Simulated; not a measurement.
```xyz
4
Lattice="2.3250 -2.3250 0.0000 2.3250 2.3250 0.0000 0.0000 0.0000 4.7895" Properties=species:S:1:pos:R:3 pbc="T T T"
Hf    2.3250    0.0000    0.0000
Hf    0.0000    0.0000    2.3948
C     0.0000    0.0000    0.0000
C     2.3250    0.0000    2.3948
```

Space group I4/mmm; changed on purpose from its base cell (zz strain of +3 %, PAW files); computed pressure about −12 GPa in this cell.

All numbers below come from DFT, PBEsol, PAW with the program's default frozen-core files, scalar-relativistic.

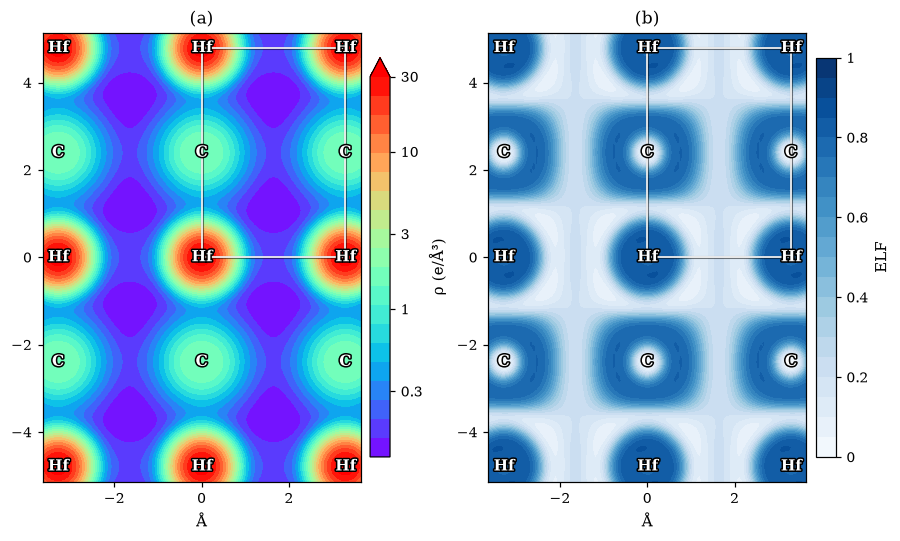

HfC. (a) valence electron density; (b) electron localisation function on the (100) plane of the conventional cell.

Core electrons are frozen (PAW), and the valence fields are smoothed inside the atomic spheres.

Q: Read the bonding off the picture.

A:
- The section cuts through Hf and C sites.
- Hf–C (2.39 Å): ρ is about 0.43 e/Å³ halfway; the ELF peaks at about 0.80 in the valence shell of C, 0.7 Å from its nucleus, and is about 0.20 at the midpoint (no shared electron pair shows on this line).
- Between the atoms the lowest density in this plane is 0.11 e/Å³.
- The features right at Hf lie inside the PAW spheres, where the map follows smoothed inner orbitals and isn't to be read closely.

Run time: the run behind this (2 atoms in its input) took 13 s of wall time on one thread of Arm Neoverse V2, with a peak memory of 0.46 GiB. Launch command: `dft run input.yaml --threads 1 --pin off --max-ram 3072MiB --backend cpu --events-out ev --progress --plain --runs-dir out`. The host was shared, so the time is rough. The program was a development build.
